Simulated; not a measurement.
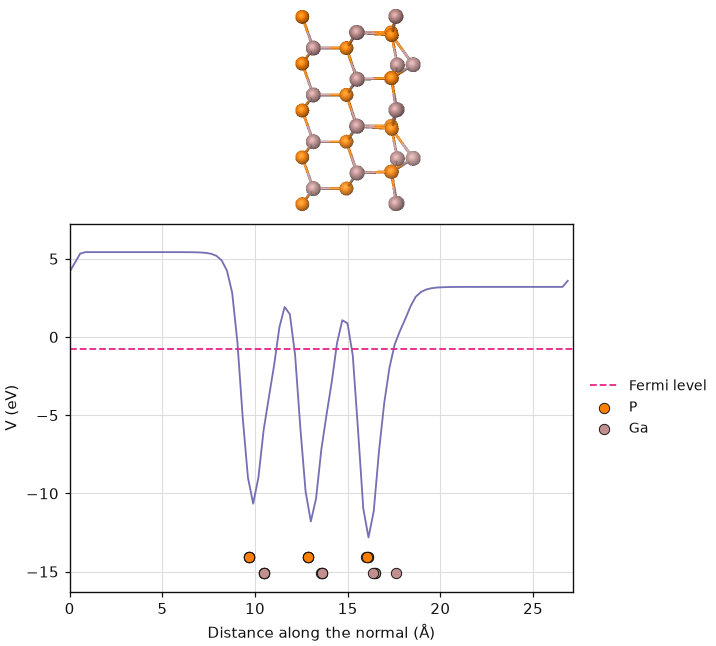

Plane-averaged electrostatic potential energy of an electron across the slab; circles at the bottom mark the heights of the atoms. The structure is drawn too.

Calculation on a (111) slab cut from GaP (F-43m), ended by Ga above and P below, 24 atoms in the cell, the slab at its places in the relaxed adsorbed structure.

Method: DFT PBE+D3(BJ), scalar-relativistic, plane waves, PAW, no spin polarisation, 3×3×1 k mesh, 420 eV cutoff, Gaussian smearing of 0.05 eV.

### Read off the work function of each face.

The work function is 3.94 eV at the right face and 6.16 eV at the left.

### Do the two faces differ, and what does that say about the slab's dipole?

The vacuum level is 2.22 eV higher at the left than at the right, so the slab carries a dipole along its normal; the ramp in the vacuum, at or near the edge of the plot, is the dipole correction that keeps each side flat.

The atoms aren't at rest in this cell (largest force 0.7 eV/Å), so the relaxed material can differ.

Run time: the PBE+D3(BJ) single point behind this (24 atoms in its input) took 45 s on 4 threads of Arm Neoverse V2, with a peak memory of 3.3 GiB. The host was shared, so the time is rough. The program was a development build.
